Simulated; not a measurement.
# FeSb2: which magnetic order is lowest, part 2 of 2

Does FeSb2 prefer parallel or opposed moments?

Plane-wave spin-polarised DFT; first run at r²SCAN; each input names its own settings.

So far, largest site moment (μB): step 2 (order 1, typed as ferro ++) 1.36; step 3 (start 2: antiferro q=(0,0,1/2) +−+−) 1.52.

In doubt: couplings from runs with rigid moments are approximate, which bears on exchange couplings and what follows from them.

### 4. Order 3, typed as antiferro +−

Level of this step: r²SCAN; plane-wave spin-polarised DFT, collinear, default PAW files, self-consistent single point.

The density is converged from the given moments; the state reached depends on that start.

input.yaml

```yaml
crystal:
  lattice:
    - [5.823, 0.0, 0.0]
    - [0.0, 6.523, 0.0]
    - [0.0, 0.0, 3.194]
  atoms:
    - { symbol: Fe, position: [0.0, 0.0, 0.0], spin: 2.8 }
    - { symbol: Fe, position: [0.5, 0.5, 0.5], spin: -2.8 }
    - { symbol: Sb, position: [0.1882, 0.6437, 0.0] }
    - { symbol: Sb, position: [0.8118, 0.3563, 0.0] }
    - { symbol: Sb, position: [0.6882, 0.8563, 0.5] }
    - { symbol: Sb, position: [0.3118, 0.1437, 0.5] }
magnetization:
  spin_polarized: true
kpoints:
  mp_grid: { grid: [6, 6, 10] }
hamiltonian:
  xc: r2scan
scf:
  occupations: { method: fermi_dirac, width: 0.1 }
  lower_state_search: "off"
checkpoint:
  write: ground.run
  compress: false
  write_wavefunctions: false
  write_every: 100000
```

Started as:

```sh
$ dft run input.yaml --threads 4 --pin off --max-ram 8192MiB --backend cpu --events-out ev --progress --plain --runs-dir out
```

Numbers of over 12 decimals in the logs are rounded to 6 here.

Output:

```text
[...]
Crystal: 6 atoms, lattice volume = 121.319 Å³
Basis set: ecut = 500 eV, 3049 PW (Γ), exchange–correlation on 180×192×96 points (64 copies of the dense FFT grid, shifted against one another)
Bands: 59, of which v1, the nominal top of the filled ones, is band 46 counted from 1 (45 counted from 0)
Symmetry: 4 space group operations
[...]
k-points: 120 of 360
[...]
Per-site moments (μB) at R_I (Å): [(1.884382, 1.059942), (-1.884349, 1.059942), (0.015849, 1.059942), (0.015849, 1.059942), (-0.015850, 1.059942), (-0.015850, 1.059942)]
Free energy (F): -34967.812396 eV
[...]
Internal energy: -34967.735210 eV  (E = F + TS)
E sigma→0 (E₀):  -34967.773803 eV
Entropy (-TS):   -0.077186 eV (-12.864 meV/atom)
Fermi energy:    13.809358 eV
[...]
[key lines of the parts left out:]
SCF converged after 19 iterations
Magnetization: 0.0000 μB (46.0000 up, 46.0000 down)
```

Wall time 32 s (4 threads of AMD EPYC 9R45, shared host); peak memory 1.8 GiB.

Site moment by atom:

| atom | site moment (μB) |
| --- | --- |
| Fe1 | 1.88 |
| Fe2 | -1.88 |
| Sb3 | 0.02 |
| Sb4 | 0.02 |
| Sb5 | -0.02 |
| Sb6 | -0.02 |

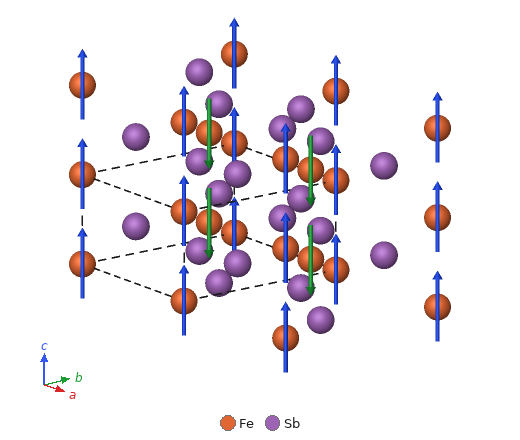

Site moment as arrows, the longest 1.88 μB. Up and down stand for the sign. Arrows give size and sign along the axis of quantisation, drawn up and down the page. The two directions have two colours. 2×1×2 cells are drawn. Some periodic images of atoms are drawn too.

The run ends antiferromagnetic, with moments up to 1.88 μB, 24.8 meV an atom below the first run in free energy.

### 5. Run 4 (antiferro q=(1/2,0,0) +−+−)

This order needs a doubled cell of 12 atoms.

input.yaml, the sections that differ from step 4:

```yaml
crystal:
  lattice:
    - [11.646, 0.0, 0.0]
    - [0.0, 6.523, 0.0]
    - [0.0, 0.0, 3.194]
  atoms:
    - { symbol: Fe, position: [0.0, 0.0, 0.0], spin: 2.8 }
    - { symbol: Fe, position: [0.5, 0.0, 0.0], spin: -2.8 }
    - { symbol: Fe, position: [0.25, 0.5, 0.5], spin: 2.8 }
    - { symbol: Fe, position: [0.75, 0.5, 0.5], spin: -2.8 }
    - { symbol: Sb, position: [0.0941, 0.6437, 0.0] }
    - { symbol: Sb, position: [0.5941, 0.6437, 0.0] }
    - { symbol: Sb, position: [0.4059, 0.3563, 0.0] }
    - { symbol: Sb, position: [0.9059, 0.3563, 0.0] }
    - { symbol: Sb, position: [0.3441, 0.8563, 0.5] }
    - { symbol: Sb, position: [0.8441, 0.8563, 0.5] }
    - { symbol: Sb, position: [0.1559, 0.1437, 0.5] }
    - { symbol: Sb, position: [0.6559, 0.1437, 0.5] }
kpoints:
  mp_grid: { grid: [3, 6, 10] }
# magnetization, hamiltonian, scf, checkpoint: as in step 4
```

Output:

```text
[...]
Crystal: 12 atoms, lattice volume = 242.638 Å³
Basis set: ecut = 500 eV, 6135 PW (Γ), exchange–correlation on 360×192×96 points (64 copies of the dense FFT grid, shifted against one another)
Bands: 118, of which v1, the nominal top of the filled ones, is band 92 counted from 1 (91 counted from 0)
Symmetry: 4 space group operations
[...]
Free energy (F): -69935.415729 eV
[...]
Internal energy: -69935.235805 eV  (E = F + TS)
E sigma→0 (E₀):  -69935.325767 eV
Entropy (-TS):   -0.179924 eV (-14.994 meV/atom)
Fermi energy:    13.786571 eV
[...]
[key lines of the parts left out:]
SCF converged after 28 iterations
Magnetization: 0.0000 μB (92.0000 up, 92.0000 down)
```

The job ended after 61 s (4 threads; peak memory 2.7 GiB; 4 min of CPU time).

The run ends antiferromagnetic, with moments up to 1.74 μB, 7.33 meV an atom below the first run in free energy.

### 6. The states side by side

Lowest of the starts tried; no proof of the ground state. Ranking, by row:

| typed order | final state | order kept | energy over the lowest (meV an atom) | energy (meV a magnetic atom) | largest moment (μB) | net moment (μB a cell) | atoms |
| --- | --- | --- | --- | --- | --- | --- | --- |
| antiferro +- | antiferromagnetic | yes | 0 | 0 | 1.884 | 0 | 6 |
| antiferro q=(0,0,1/2) +-+- | antiferromagnetic | yes | 7.269 | 21.81 | 1.522 | 0 | 12 |
| antiferro q=(1/2,0,0) +-+- | antiferromagnetic | yes | 17.42 | 52.27 | 1.738 | 0 | 12 |
| ferro ++ | ferromagnetic | yes | 24.75 | 74.26 | 1.36 | 2.081 | 6 |

### 7. Against a Heisenberg model

Couplings from a run on the lowest state (rigid moments), the nearest shells, then any above a tenth of the largest J:

| pair | distance (Å) | mean J (meV) | range within the shell (meV) |
| --- | --- | --- | --- |
| Fe–Fe | 3.19 | 19.4 | 0 |
| Fe–Fe | 4.65 | -5.02 | 0 |
| Fe–Fe | 5.82 | -0.430 | 0 |
| Fe–Fe | 6.39 | -3.59 | 0 |
| Fe–Fe | 6.49 | -1.48 | 0 |
| Fe–Fe | 6.52 | -1.86 | 0 |
| Fe–Fe | 6.64 | -0.258 | 0 |
| Fe–Fe | 7.26 | -0.285 | 0 |

With E = −Σ J e·e over ordered pairs, summed pair by pair out to 11.59 Å, the orders cost (meV a magnetic atom):

| typed order | self-consistent | from the couplings |
| --- | --- | --- |
| antiferro +- | 0.0 | 0.0 |
| antiferro q=(0,0,1/2) +-+- | 21.8 | 129.8 |
| antiferro q=(1/2,0,0) +-+- | 52.3 | 51.0 |
| ferro ++ | 74.3 | 109.1 |

### 8. Summary of results

```json
{
 "lowest state found": "antiferromagnetic (typed antiferro +−)",
 "largest site moment in that state": "1.88 μB",
 "net moment a cell in that state": "0 μB",
 "next state": "antiferromagnetic, 21.8 meV a magnetic atom higher"
}
```

**Reading.** Of the runs that finished, the antiferromagnetic state from the start «antiferro +−» lies lowest, with moments up to 1.88 μB, 22 meV a magnetic atom below the next, another antiferromagnetic state. The couplings rank the orders otherwise than the self-consistent runs; why was not tested.

To bear in mind: Only free energies at a smearing of 0.1 eV are compared; with states at the Fermi level the differences shift at zero width. Only 4 distinct collinear end states were compared; further patterns, canted and longer-period orders are not in the ranking. The cell is a database entry; whether it is the phase that this substance takes at low temperature was not checked, so the results belong to this structure alone. The program's own search for lower states was off in the run that this rests on.

[Logs and program files are shortened in this print: banners, set-up blocks, solver, clock and traceback lines can be left out without a mark of their own.]

[Logs are printed without paths, hosts, clocks, repeated set-up lines and the standing remarks that a program may print on its own settings, such as how far it seeks lower states.]

[Hosts, paths, dates, database ids (printed as entryN), source tags and the programs' standing remarks are cut or masked in the printed files.]

[Where a cell is said to come from a database of computed structures, the database is the Materials Project.]
